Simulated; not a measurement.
# How much light TiO₂ reflects

Rutile (TiO₂) in the tetragonal space group P4₂/mnm, a = 4.592 Å and c = 2.957 Å. The program computed the response with LDA, for independent particles, on a mesh of 6 × 6 × 10 k-points with the bands interpolated in between, with Gaussian lines of 0.17 eV full width. The curve follows from the dielectric function for the field along the optic axis.

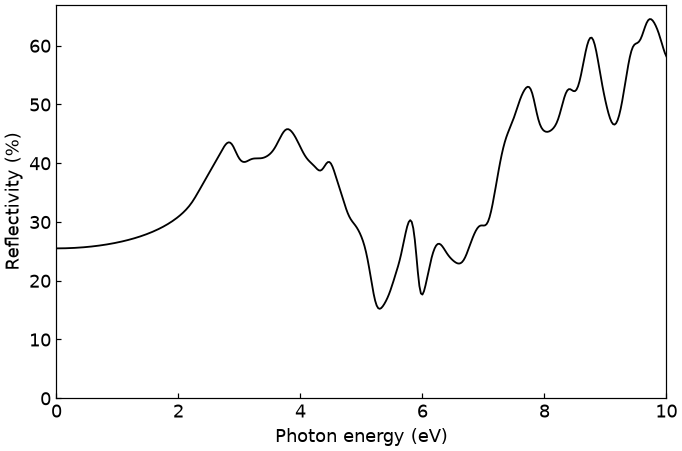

At normal incidence a surface in air reflects 26.5 % of light of 1.0 eV.

The attraction between electron and hole is left out; it would move strength to lower energies. Local fields are left out too. LDA as a rule gives too small a gap, so direct absorption probably starts at a higher energy in the real crystal.

Run time: 22 s on 4 threads of Intel Xeon Platinum 8259CL at 2.50GHz (Skylake/Cascade Lake), shared host (SCF, optical response and bands, LDA, TiO2, 6 atoms, k-mesh 5×5×8, cutoff 420 eV, dense mesh 6×6×10).
